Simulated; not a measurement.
**Run report: MoS3, geometry relaxation (part 1 of 4)**

System: MoS3 (slab, 4 atoms in the cell).
Method: DFT PBE+D3(BJ), scalar-relativistic, plane waves, PAW, PAW set soft_1, spin-polarised.

The structure derives from an entry of the Crystallography Open Database. The input holds or restrains some coordinates. Forces given for the steps count only the free coordinates. Figures and captions count atoms from 1; the log counts them from 0 in places.

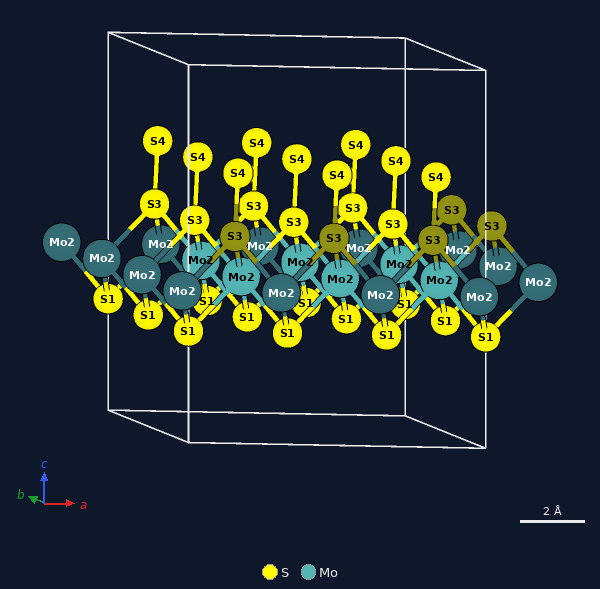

**Figure 1.** The structure as given in the input (ball-and-stick view of the 3 × 2 repeat of the cell, with the vacuum cut short, seen slightly off an axis; neighbours outside the cell are drawn fainter; atoms are numbered from 1 in the order of the input). An atom can appear more than once, as a periodic image.

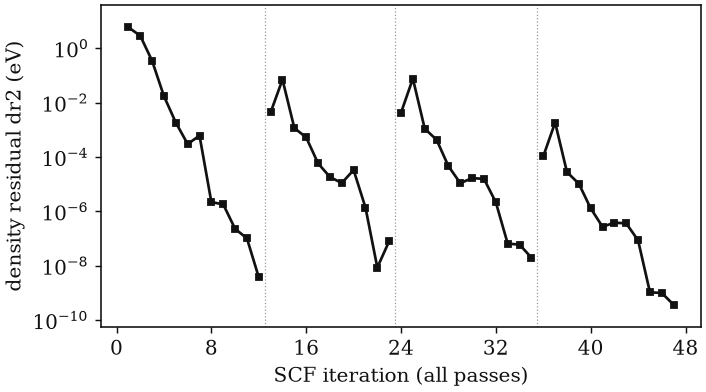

**Figure 2.** Convergence of the self-consistent field: density residual dr2 against the SCF iteration. The dotted lines part the SCF passes of the relaxation: geometry steps, rejected trials and re-solves on a re-selected basis. The passes take 12, 11, 12 and 12 iterations.

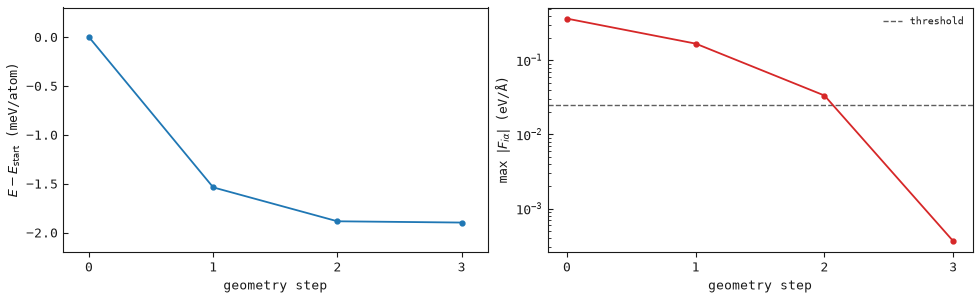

**Figure 3.** Progress of the restrained relaxation, step by step (the first geometry is step 0 here and step 1 in the log).

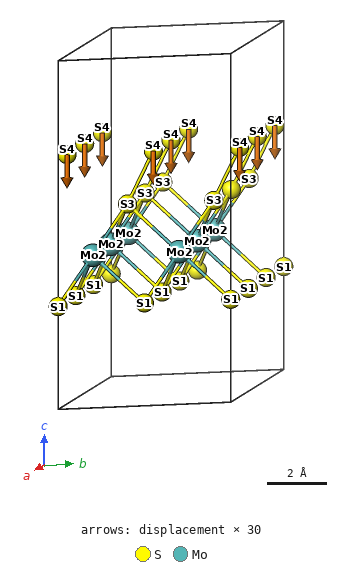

**Figure 4.** The starting structure with the displacements as orange arrows, magnified 30 times (ball-and-stick view of the 3 × 2 repeat of the cell, with the vacuum cut short, seen slightly off an axis). Over 3 geometry steps the energy falls by 1.9 meV per atom. The largest force component goes from 0.37 to 0.00036 eV/Å. S4 moves most: 0.040 Å. Mo stays in place. The cell doesn't change. Among the contacts that change: S3–S4 2.068 → 2.032 Å. (Atoms are counted from 1 in the order of the input.)

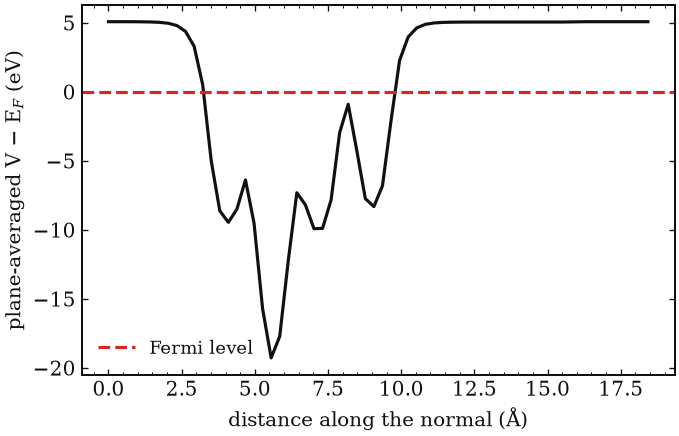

**Figure 5.** Plane average of the electrostatic potential energy of an electron across the cell, from the Fermi level. The vacuum level lies 5.06 eV above the Fermi level on the upper side and 5.09 eV on the lower.

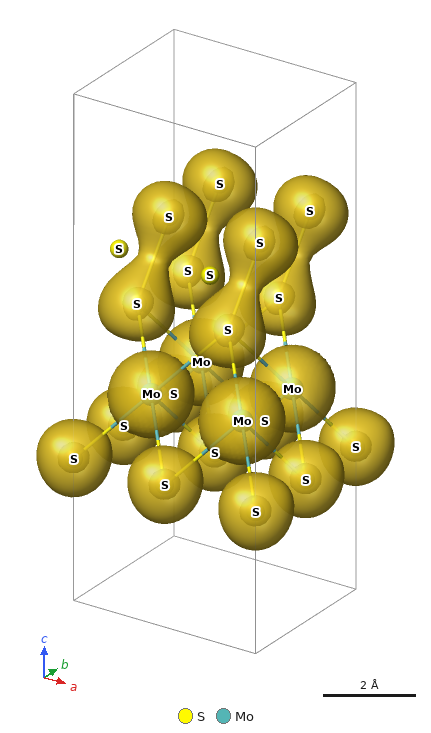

**Figure 6.** Isosurface of the valence pseudo-density at 0.8 e/Å³ (yellow), seen slightly off an axis. Sticks mark near contacts. At this value the density breaks into separate islands; it holds about 55 % of the electrons treated as valence (semicore included). It is pinched off along the Mo–S (2.42 Å) contacts. On the grid the lowest density along these lines, outside the cores, is 1 e/Å³ (S–S, 2.03 Å) and 0.52 e/Å³ (Mo–S, 2.42 Å). The fields are those of the smooth PAW valence density.

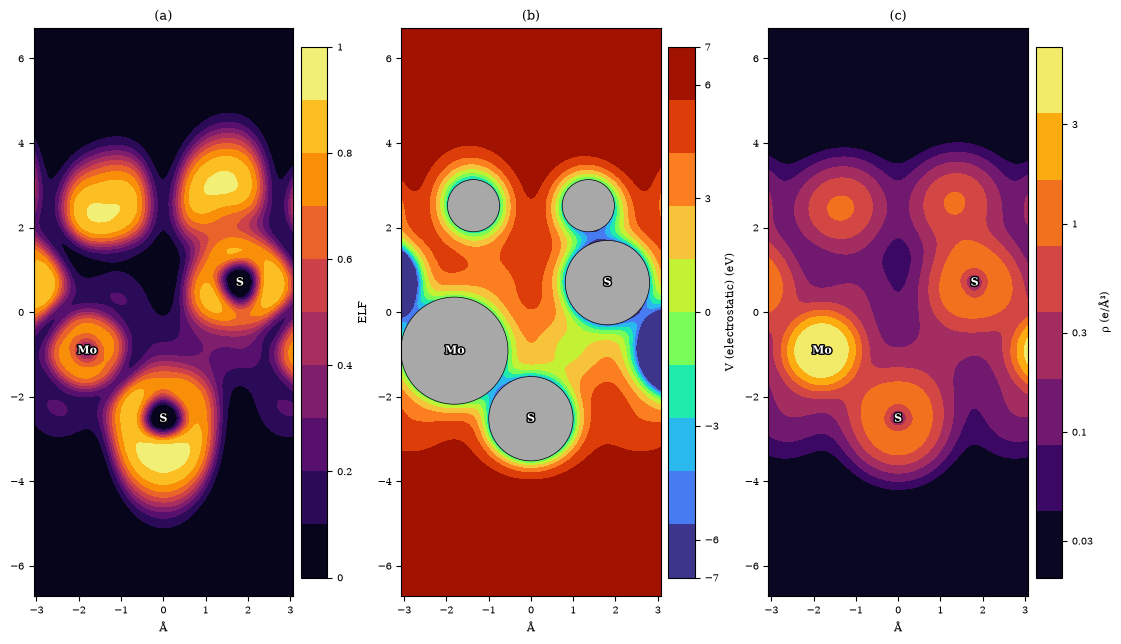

**Figure 7.** (a) ELF; (b) electrostatic potential energy of an electron; (c) valence charge density (pseudo) on the (110) plane of the calculation cell, a cut from vacuum to vacuum. Grey discs, where drawn, cover atomic cores. Atoms in the plane: S and Mo. Mo–S (2.42 Å): the density is about 0.57 e/Å³ at the midpoint; the ELF is about 0.40 at the midpoint. The density dies away to nearly zero in the vacuum. The strong features right at Mo lie inside the PAW spheres (semicore, d or f shells) and say nothing about bonding.

The input that produced these results follows, with the program's output.

Input:
```yaml
crystal:
  lattice:
    - [3.1346592718, 0.0, 0.0]
    - [-1.5673296359, 2.7146945616, 0.0]
    - [0.0, 0.0, 18.7187882837]
  atoms:
    - { symbol: S, position: [0.0, 0.0, 0.2136890454] }
    - { symbol: Mo, position: [0.6666666667, 0.3333333333, 0.2996665199] }
    - { symbol: S, position: [0.3333333333, 0.6666666667, 0.3856439944] }
    - { symbol: S, position: [0.5, 1.0, 0.4849825825], spin: 2.0 }
basis:
  ecutwfc: 420
kpoints:
  mp_grid: { grid: [9, 9, 1] }
hamiltonian:
  xc: pbe
  pseudopotentials: { kind: paw, paw: { folder: soft_1 } }
  dispersion: d3bj
scf:
  occupations: { method: gaussian, width: 0.1 }
output:
  forces: true
  eigenvalues: true
  populations: true
  write_density: true
  write_potential: true
  elf: true
  volumetric_format: npy
magnetization:
  spin_polarized: true
relax:
  adjacent_minimum: "off"
  f_tol: 0.025
  max_steps: 16
  constraints: [{ sites: [0, 1, 2] }, { sites: [3], fix: xy }]
efield:
  axis: 3
  dipole_correction: true
  ramp_width: 0.04
```

Launched with:
```bash
dft run input.yaml --threads 1 --pin off --max-ram 3072MiB --backend cpu --events-out ev --progress --plain --runs-dir out
```

Output:
```
Engine: dft, x86_64-unknown-linux-gnu
Pseudopotentials: kind: paw
Pseudopotential: S, paw, valence charge 6, recommended cutoff 420 eV (normal), [file]
Pseudopotential: Mo, paw, valence charge 14, recommended cutoff 420 eV (normal), [file]
Functional definition: PBE
  parameter kappa = 0.804
  parameter beta = 0.06672455060314922
  exchange = pbe_x(kappa = kappa, mu = beta*pi^2/3)
  correlation = pbe_c(beta = beta)
Crystal: 4 atoms, lattice volume = 159.290 Å³
Basis set: ecut = 420 eV, 3075 PW (Γ), exchange–correlation on 48×48×256 points (8 copies of the dense FFT grid, shifted against one another)
Bands: 21, of which v1, the nominal top of the filled ones, is band 16 counted from 1 (15 counted from 0)
Symmetry: 2 space group operations
k-points: 25 of 81 (time reversal used)
Non-local potential: S, projectors of the file, l = 0: 2, l = 1: 2, l = 2: 1
Non-local potential: Mo, projectors of the file, l = 0: 3, l = 1: 2, l = 2: 2, l = 3: 1
PAW form: soft (Blöchl's): semilocal exchange-correlation on the pseudo side does not see the compensation charge
PAW one-centre angular grid: S, 110 points (default); XC on 64 Gauss nodes
PAW one-centre angular grid: Mo, 590 points (default); XC on 64 Gauss nodes
Initial density: superposition of atomic densities (neutral atoms: chi_scale 0, normalization atom)
Starting moments: Σ|m| = 2 μB on 1 of 4 sites
Initial wavefunctions: pseudopotential atomic-orbital guess
Functional: x = pbe(κ = 0.804, μ = 0.2195149727645171), c = pbe(β = 0.06672455060314922)
```

Cost: the PBE+D3(BJ) relaxation behind this (4 atoms in its input) needed 53 s of wall time on one thread of Intel Xeon 6975P-C (Granite Rapids), with a peak memory of 0.53 GiB. The host was shared, so the time is rough. The program was a development build.
